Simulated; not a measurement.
# Atoms in MgAu₃

MgAu₃ in the orthorhombic space group Cmcm, a = 5.718 Å, b = 19.978 Å and c = 9.453 Å. This is the relaxed structure, by PBEsol.

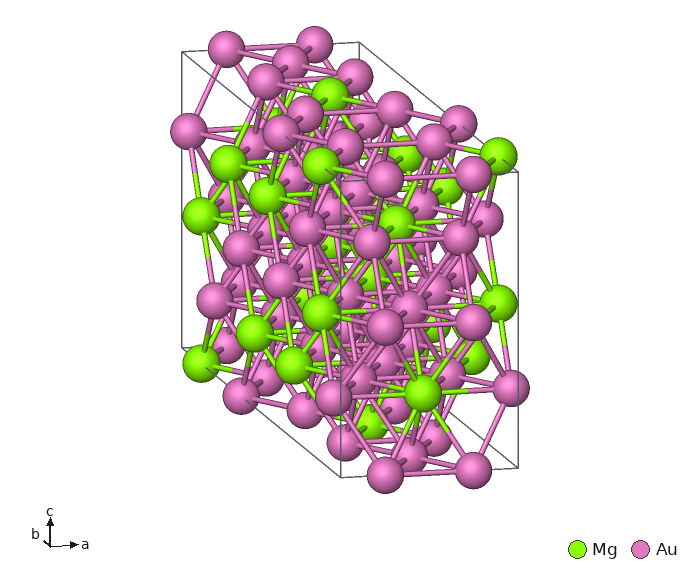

Thin lines mark the conventional cell.

Of the 16 Mg atoms in the cell, 8 have twelve Au neighbours, 2.86–2.90 Å away, at the corners of a cuboctahedron. The other 8 have twelve Au neighbours, 2.85–2.90 Å away, at the corners of an anticuboctahedron. Of the 48 Au atoms in the cell, 24 have eight Au and four Mg neighbours, 2.84–2.90 Å away, at the corners of a cuboctahedron. The other 24 have eight Au and four Mg neighbours, 2.84–2.92 Å away, at the corners of an anticuboctahedron.

With 16 formula units in a cell of 1079.9 Å³ the density is 15.14 g/cm³. The structure is taken as given: this run doesn't tell whether it is the form that the compound takes at room conditions.

Cost of the run (cell relaxation, PBEsol, MgAu3, 32 atoms, k-mesh 7×7×4, cutoff 420 eV): 3.7 min of wall time on 8 threads of Intel Xeon Platinum 8488C (Sapphire Rapids), shared host.
